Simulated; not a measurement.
Band-structure calculation, with input and output: ScAl

The run: band-structure calculation of ScAl (Pm-3m, 2 atoms in the cell). Method and program: DFT HSE06, scalar-relativistic, plane waves, PAW, no spin polarisation (unnamed code).

The structure derives from a Materials Project entry. Figures and captions count atoms from 1; the log counts them from 0 in places.

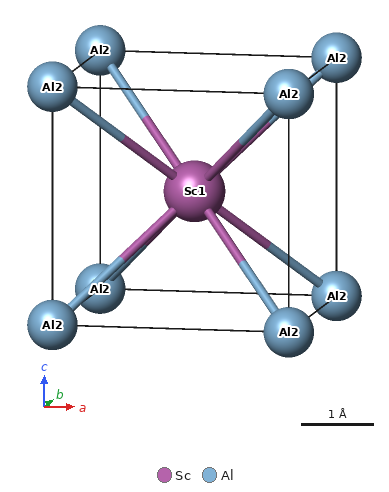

Fig. 1: The input geometry (ball-and-stick view of the cell of the calculation, seen slightly off an axis; atoms are numbered from 1 in the order of the input).

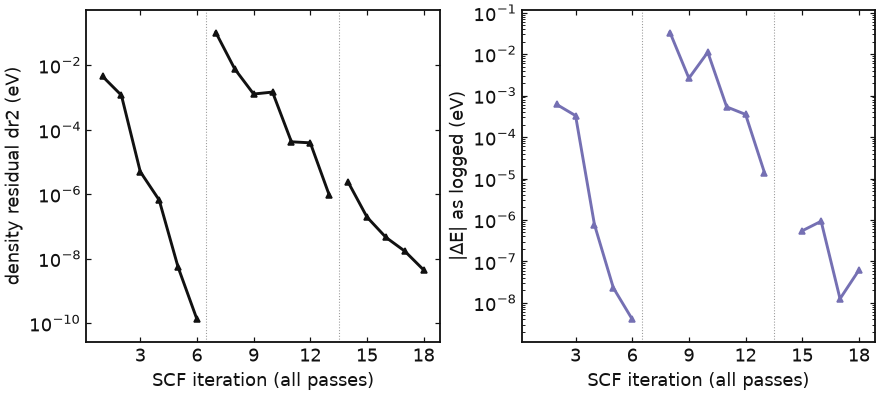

Fig. 2: Convergence of the self-consistent field: density residual dr2 and size of the energy change against the SCF iteration. The run starts with a semilocal functional; after that each stretch between dotted lines is one SCF of the hybrid functional between two exact rebuilds of the exchange operator by the outer loop. Early passes are stopped at a loose threshold. The passes take 6, 7 and 5 iterations.

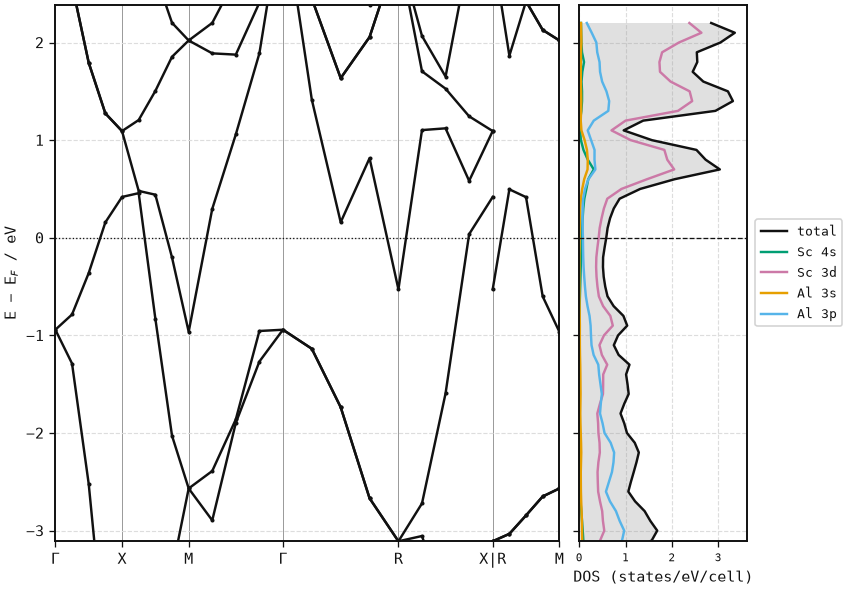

Fig. 3: Band structure along Γ–X–M–Γ–R–X|R–M and density of states (projected on Löwdin-orthogonalised atomic shells), with energies from the Fermi level. Bands cross the Fermi level: a metal at this level of theory.

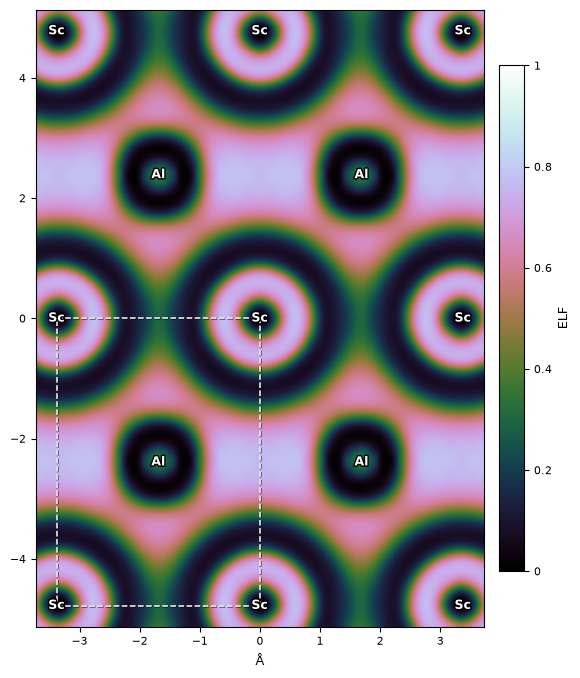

Fig. 4: ELF on the (101̄) plane of the conventional cell. The section cuts through Sc and Al sites. Sc–Al (2.93 Å): the ELF is about 0.30 at the midpoint (no shared electron pair). The strong features right at Sc lie inside the PAW spheres (semicore, d or f shells) and say nothing about bonding. In a PAW calculation such maps are meaningful between the atoms, not at the nuclei.

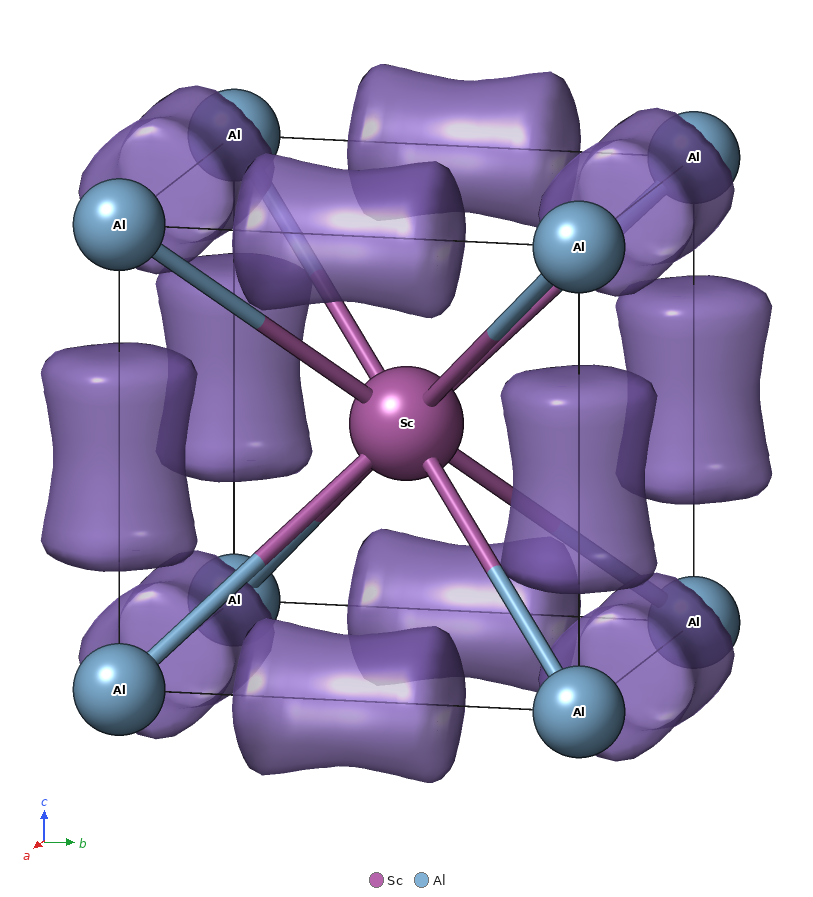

Fig. 5: Isosurface of the ELF at 0.7 (purple), seen slightly off an axis. Only the valence region is drawn (cores and ρ < 0.01 e/Å³ removed). Sticks mark near contacts. The outline is the cell set on symmetry axes. Along the contacts the grid gives the following. Sc–Al (2.93 Å): the ELF is about 0.30 at the midpoint (no localised pair between them).

The input and output of the run follow.

The input
```yaml
crystal:
  lattice:
    - [3.3790994139, 0.0, 0.0]
    - [0.0, 3.3790994139, 0.0]
    - [0.0, 0.0, 3.3790994139]
  atoms:
    - { symbol: Sc, position: [0.5, 0.5, 0.5] }
    - { symbol: Al, position: [0.0, 0.0, 0.0] }
basis:
  ecutwfc: 420
kpoints:
  mp_grid: { grid: [8, 8, 8] }
  band_path:
    path:
      - [[0.0, 0.0, 0.0], [0.0, 0.5, 0.0], [0.5, 0.5, 0.0], [0.0, 0.0, 0.0], [0.5, 0.5, 0.5], [0.0, 0.5, 0.0]]
      - [[0.5, 0.5, 0.5], [0.5, 0.5, 0.0]]
    npoints: 4
hamiltonian:
  xc: hse06
scf:
  occupations: { method: gaussian, width: 0.1 }
output:
  forces: true
  stress: true
  eigenvalues: true
  populations: true
  dos: { projected: true, de: 0.02 }
  bader: false
  write_density: true
  write_potential: true
  elf: true
  volumetric_format: npy
```

Run as:
```bash
dft run input.yaml --threads 2 --pin off --max-ram 5120MiB --backend cpu --events-out ev --progress --plain --runs-dir out
```

Output
```
Warning: output.stress: scf.convergence.dr2_threshold = 1e-7 eV (the SCF's general default) is looser than the 2e-10 eV advised for a printed stress (1e-10 eV for each atom of the cell: 2). What an SCF threshold leaves in a stress goes as its square root, and in the free energy as the threshold itself, and one threshold admits the most on a small cell: of the crystals measured, under no hybrid functional and no lock of the moments, on runs that ended without the residual-converged pass, on stresses that held no estimate of that error, the worst erred by over 100 MPa in a component at 1e-7 eV an atom and by under 5 at 1e-10. Set scf.convergence.dr2_threshold to 2e-10 eV or tighter. The threshold is an SCF's pass mark: one that does not reach it within its budget of iterations ends unconverged, or closes short of it on a stop that the run arms, and scf.convergence.dr2_threshold's page says what that costs each kind of run
Warning: output.stress: scf.exx.energy_threshold = 1e-6 eV is looser than the 2e-8 eV advised for a stress under a hybrid functional (1e-8 eV for each atom of the cell: 2). Every SCF of the exchange loop can meet its threshold on dr2 while the loop round them stops early: no threshold on dr2 bounds what that leaves in the stress. Set scf.exx.energy_threshold to 2e-8 eV or tighter. The threshold is the loop's pass mark: a loop that does not reach it within its budget of cycles ends unconverged, and scf.exx.energy_threshold's page has the law
Engine: dft, aarch64-unknown-linux-gnu
Pseudopotentials: kind: paw
Pseudopotential: Sc, paw, valence charge 11, recommended cutoff 420 eV (normal), Sc.paw
Pseudopotential: Al, paw, valence charge 3, recommended cutoff 420 eV (normal), Al.paw
Functional definition: HSE06
  parameter a = 0.25
  parameter omega = 0.11/bohr
  exchange = pbe_x - a*pbe_x_sr(omega) + a*exact_x_sr(omega)
  correlation = pbe_c
Crystal: 2 atoms, lattice volume = 38.584 Å³
Basis set: ecut = 420 eV, 739 PW (Γ), exchange–correlation on 48×48×48 points (8 copies of the dense FFT grid, shifted against one another)
Bands: 11, of which v1, the nominal top of the filled ones, is band 7 counted from 1 (6 counted from 0)
Symmetry: 48 space group operations
Space group: Pm-3m (ITA 221), of the structure as read, at distance tolerance 3.4e-5 Å
k-points: 35 of 512
Non-local potential: Sc, projectors of the file, l = 0: 3, l = 1: 2, l = 2: 3, l = 3: 1
Non-local potential: Al, projectors of the file, l = 0: 2, l = 1: 2, l = 2: 1
PAW form: soft (Blöchl's): semilocal exchange-correlation on the pseudo side does not see the compensation charge
PAW frozen core: Sc, regenerated for the run's functional, and the local potential with it (the file was generated under x = pbe(κ = 0.804, μ = 0.2195149727645171), c = pbe(β = 0.06672455060314922))
PAW frozen core: Al, regenerated for the run's functional, and the local potential with it (the file was generated under x = pbe(κ = 0.804, μ = 0.2195149727645171), c = pbe(β = 0.06672455060314922))
PAW one-centre angular grid: Sc, 590 points (default); XC on 64 Gauss nodes
PAW one-centre angular grid: Al, 110 points (default); XC on 64 Gauss nodes
Initial density: superposition of atomic densities (neutral atoms: chi_scale 0, normalization atom), corrected by the library's trained network
Initial wavefunctions: pseudopotential atomic-orbital guess
Functional: x = pbe(κ = 0.804, μ = 0.2195149727645171), c = pbe(β = 0.06672455060314922), warm-up for x = pbe(κ = 0.804, μ = 0.2195149727645171) + 0.25 (exact − pbe) at short range (hse, ω = 0.20786987370883472 Å⁻¹), c = pbe(β = 0.06672455060314922); HSE06 as pw.x's `hse` composes it (authors' and Libxc's form: `xc: wpbeh`)
SCF iter   1: F=—  HF=-2674.207723 eV  |F-HF|=—  |Δ(HF+E_count)|=         —  Δρ=2.35e-3  dr2=4.56e-3  ethr=1.77e-3  ⟨swp⟩=5.1  Hψ=1633  notcnv=0
preconditioner: auto → none  [metal: Δε(μ)=0.026 eV  Ē_g=4.922 eV  σ=0.100 eV  W_gap=0.14  n_scr=6 (ndim 8)  ℏωp=14.6 eV  f_vac=0.000  D(μ)=1.27/eV (n_scr^D=6)  sad-step TF]
SCF iter   2: F=—  HF=-2674.207112 eV  |F-HF|=—  |Δ(HF+E_count)|=   6.11e-4  Δρ=1.20e-3  dr2=1.18e-3  ethr=3.26e-5  ⟨swp⟩=3.4  Hψ=788  notcnv=0
iter 3 solved again at ethr=2.99e-8 eV; its pass at ethr=8.42e-6 eV (dr2=4.19e-6 eV) is discarded
SCF iter   3: F=—  HF=-2674.206784 eV  |F-HF|=—  |Δ(HF+E_count)|=   3.28e-4  Δρ=1.39e-4  dr2=5.02e-6  ethr=2.99e-8  ⟨swp⟩=4.7  Hψ=1843  notcnv=0
SCF iter   4: F=—  HF=-2674.206784 eV  |F-HF|=—  |Δ(HF+E_count)|=   7.73e-7  Δρ=4.25e-5  dr2=6.64e-7  ethr=2.99e-8  ⟨swp⟩=2.0  Hψ=638  notcnv=0  defer=1
SCF iter   5: F=—  HF=-2674.206784 eV  |F-HF|=—  |Δ(HF+E_count)|=   2.31e-8  Δρ=4.25e-6  dr2=5.53e-9  ethr=4.74e-9  ⟨swp⟩=3.5  Hψ=761  notcnv=0
SCF iter   6: F=-2674.206784 eV  HF=-2674.206784 eV  |F-HF|=1.31e-10  |Δ(HF+E_count)|=   4.03e-9  Δρ=5.39e-7  dr2=1.33e-10  ethr=3.95e-11  ⟨swp⟩=4.4  Hψ=908  notcnv=0
SCF 1 converged in 6 iterations: F = -2674.206784 eV  dr2 = 1.33e-10
  greatest PAW one-centre occupation: 0.998 electrons in one spin orbital (limit 2), on the Sc atom at site 0 (counted from 0), in its partial waves of l = 0
Initial density: handed on by an earlier stage of this run
Initial wavefunctions: those handed on with the density
Functional: x = pbe(κ = 0.804, μ = 0.2195149727645171) + 0.25 (exact − pbe) at short range (hse, ω = 0.20786987370883472 Å⁻¹), c = pbe(β = 0.06672455060314922); HSE06 as pw.x's `hse` composes it (authors' and Libxc's form: `xc: wpbeh`)
Exchange kernel: α = 0.2500, screened, ω = 0.2079 Å⁻¹, Wigner–Seitz truncation, v(0) = 1046.9103 eV·Å³, q-mesh 8×8×8, nearest image of the exchange supercell L = 27.03 Å, pair-density grid 15×15×15, without the augmentation charges, whose exchange is taken in its separable form by FFT convolution over the k-point mesh (sized by the pseudopotential files, 24×24×24 at the most), smooth part of the exact exchange by density-matrix convolution
Frozen-core exchange: fock
iter 1 solved again at ethr=2.81e-4 eV; its pass at ethr=1.00e-1 eV (dr2=3.93e-2 eV) is discarded
SCF iter   1: F=—  HF=-2674.775130 eV  |F-HF|=—  |Δ(HF+E_count)|=         —  Δρ=1.23e-2  dr2=1.04e-1  ethr=2.81e-4  ⟨swp⟩=5.0  Hψ=2055  notcnv=0
eigensolver tolerance schedule calibrated: the retry pair's looser diagonalisation under-reported the residual by θ = 0.59 (0.23/decade); ethr = c·dr2/N_el runs at the constant in force after the calibration composes with the one it found (an armed cap, an earlier calibration), c = 1.9e-2
preconditioner: auto → none  [metal: Δε(μ)=0.080 eV  Ē_g=6.266 eV  σ=0.100 eV  W_gap=0.39  n_scr=6 (ndim 8)  ℏωp=14.6 eV  f_vac=0.000  D(μ)=1.18/eV (n_scr^D=6)]
SCF iter   2: F=—  HF=-2674.742076 eV  |F-HF|=—  |Δ(HF+E_count)|=   3.31e-2  Δρ=3.88e-3  dr2=7.73e-3  ethr=1.29e-4  ⟨swp⟩=4.4  Hψ=1372  notcnv=0
SCF iter   3: F=—  HF=-2674.739456 eV  |F-HF|=—  |Δ(HF+E_count)|=   2.62e-3  Δρ=1.02e-3  dr2=1.29e-3  ethr=9.41e-6  ⟨swp⟩=4.1  Hψ=1202  notcnv=0
SCF iter   4: F=—  HF=-2674.750535 eV  |F-HF|=—  |Δ(HF+E_count)|=   1.11e-2  Δρ=1.43e-3  dr2=1.48e-3  ethr=4.50e-7  ⟨swp⟩=5.5  Hψ=1300  notcnv=0
SCF iter   5: F=—  HF=-2674.750002 eV  |F-HF|=—  |Δ(HF+E_count)|=   5.33e-4  Δρ=6.74e-5  dr2=4.25e-5  ethr=4.50e-7  ⟨swp⟩=4.9  Hψ=1062  notcnv=0
SCF iter   6: F=—  HF=-2674.750353 eV  |F-HF|=—  |Δ(HF+E_count)|=   3.51e-4  Δρ=2.34e-4  dr2=3.95e-5  ethr=1.79e-9  ⟨swp⟩=6.1  Hψ=1656  notcnv=0
SCF iter   7: F=-2674.750338 eV  HF=-2674.750339 eV  |F-HF|=5.26e-7  |Δ(HF+E_count)|=   1.39e-5  Δρ=1.20e-5  dr2=9.55e-7  ethr=1.79e-9  ⟨swp⟩=5.1  Hψ=1377  notcnv=0
SCF 2 stopped early in 7 iterations: F = -2674.750338 eV  dr2 = 9.55e-7
hybrid outer 1: dexx = +1.320e-2 eV, tail = 2.31e-5 eV
Exchange kernel: α = 0.2500, screened, ω = 0.2079 Å⁻¹, Wigner–Seitz truncation, v(0) = 1046.9103 eV·Å³, q-mesh 8×8×8, nearest image of the exchange supercell L = 27.03 Å, pair-density grid 15×15×15, without the augmentation charges, whose exchange is taken in its separable form by FFT convolution over the k-point mesh (sized by the pseudopotential files, 24×24×24 at the most), smooth part of the exact exchange by density-matrix convolution
Frozen-core exchange: fock
SCF iter   1: F=—  HF=-2674.750224 eV  |F-HF|=—  |Δ(HF+E_count)|=         —  Δρ=6.65e-5  dr2=2.41e-6  ethr=8.24e-7  ⟨swp⟩=4.0  Hψ=968  notcnv=0
preconditioner: auto → none  [insulator: Δε(μ)=0.114 eV  Ē_g=6.061 eV  σ=0.100 eV  W_gap=0.52  n_scr=6 (ndim 8)  ℏωp=14.6 eV  f_vac=0.000  D(μ)=0.99/eV (n_scr^D=6)]
SCF iter   2: F=—  HF=-2674.750223 eV  |F-HF|=—  |Δ(HF+E_count)|=   5.49e-7  Δρ=1.57e-5  dr2=1.97e-7  ethr=1.37e-8  ⟨swp⟩=3.6  Hψ=879  notcnv=0
SCF iter   3: F=—  HF=-2674.750224 eV  |F-HF|=—  |Δ(HF+E_count)|=   9.32e-7  Δρ=1.12e-5  dr2=4.64e-8  ethr=3.07e-10  ⟨swp⟩=4.8  Hψ=1235  notcnv=0
SCF iter   4: F=—  HF=-2674.750224 eV  |F-HF|=—  |Δ(HF+E_count)|=   1.26e-8  Δρ=2.12e-6  dr2=1.73e-8  ethr=2.70e-10  ⟨swp⟩=3.9  Hψ=845  notcnv=0
SCF iter   5: F=-2674.750224 eV  HF=-2674.750224 eV  |F-HF|=1.33e-9  |Δ(HF+E_count)|=   6.17e-8  Δρ=3.34e-6  dr2=4.51e-9  ethr=2.53e-11  ⟨swp⟩=4.6  Hψ=1193  notcnv=0  defer=1
SCF 3 converged in 5 iterations: F = -2674.750224 eV  dr2 = 4.51e-9
  Residual-converged pass: ⟨swp⟩=2.3  Hψ=638  notcnv=0  max |occ|·‖R‖ = 2.4e-6 eV (tolerance 2.4e-6 eV)  dr2=4.51e-9  dr2_onsite=3.21e-10  max |Δocc| = 2.7e-12
hybrid outer 2: dexx = +1.397e-6 eV, tail = 1.71e-8 eV, Δε = 3.03e-3 eV (about 8.60e-5 eV left of the loop's levels)
NSCF: frozen V_eff on 26 k-points
hybrid SCF converged: 2 outer / 12 inner (+6 warm-up), last move |dexx| = 1.40e-6 eV, tail = 1.71e-8 eV
Stability not checked: this state was not tested for a lower state beside it, because the functional holds exact exchange (a hybrid, or Hartree-Fock), whose exchange loop this test does not read (fock_operator; see scf.lower_state_search)
Free energy (F): -2674.750224 eV
Frozen-core exchange: fock
Harris-Foulkes:  -2674.750224 eV  (|F-HF|=1.33e-9)
Internal energy: -2674.745295 eV  (E = F + TS)
E sigma→0 (E₀):  -2674.747760 eV
Entropy (-TS):   -0.004929 eV (-2.465 meV/atom)
Fermi energy:    9.784705 eV
--- Per-component energies (eV) ---
  E_band       = -180.858297
  E_kinetic    = 284.196859
  E_local      = -912.323811  (includes V_loc(G=0)·N_el)
  E_nonlocal   = 90.680259
  E_hartree    = 328.946326
  E_xc         = -117.168201
  E_vxc        = -127.617619  (∫ρ·V_xc dr)
  E_exx        = -36.709067  (= α·E_x^exact, valence–valence)
  E_paw        = -1413.484200  (= ΣΔE_a)
  E_vpaw       = -100.268153  (= ΣTr[D̂ρ^β])
  E_aug_tail   = 0.000007  (compensation charges beyond the density's cutoff)
  E_ewald      = -898.676031
  E_core_change = -0.207437  (= ΣΔE_core)
  E_smearing   = -0.004929  (= −TS)
  E_closure    = 0.000000  (closes the sum)
  Σ components = -2674.750224   (vs F -2674.750224, Δ=4.55e-13)
--- Forces (eV/Å), atoms counted from 1 ---
  atom   1  Sc     0.00000000     0.00000000    -0.00000000
  atom   2  Al    -0.00000000     0.00000000     0.00000000
  max |Σ_I F_I| component: 2.22e-30 eV/Å
--- Stress (GPa, compression-positive) ---
       -0.852209       0.000000       0.000000
       -0.000000      -0.852209       0.000000
        0.000000       0.000000      -0.852209
  P = ⅓ Tr σ = -0.8522 GPa (-8.522 kbar)
--- Band table (eV; the first three rows and the last of 35) ---
  k-point 0: bands = ["-44.3099", "-21.3029", "-21.3029", "-21.3029", "-0.1623", "8.8432", "8.8432", "13.1678", "13.1678", "13.1678", "13.7003"]
  k-point 1: bands = ["-44.3075", "-21.3333", "-21.3005", "-21.3005", "0.0858", "8.4966", "8.9992", "12.3762", "12.3762", "13.2056", "13.2469"]
  k-point 2: bands = ["-44.3019", "-21.4056", "-21.2946", "-21.2946", "0.8079", "7.2651", "9.4226", "11.5790", "11.5790", "13.1723", "13.2989"]
  k-point 34: bands = ["-44.2645", "-21.4358", "-21.4358", "-21.4358", "6.6758", "6.6758", "6.6758", "9.2566", "12.7363", "12.7363", "12.7363"]
--- Löwdin populations: 2 sites ---
  site symbol       q [e]
     0     Sc     10.3512
     1     Al      3.5576
  spilling = 0.006518 (of n_electrons = 14.000000)
```

Summary

| quantity | value |
| --- | --- |
| outcome | converged |
| space group (tolerance 0.01 Å) | Pm-3m (221) |
| electrons treated | 14 |
| free energy | −2674.7502 eV |
| Fermi energy | 9.785 eV |
| gap on the k-point mesh | none (metallic) |
| pressure | −0.85 GPa |
| largest force (length of the vector) | under 0.001 eV/Å |
| hardware | 2 threads of Arm Neoverse V2, 24 GiB of memory available, shared host |
| wall time | 4.4 min (CPU time 8.5 min) |
| peak memory | 2.6 GiB |

The program warns: the exchange loop's threshold is looser than advised for the stress; the SCF threshold is looser than advised for the printed stress.
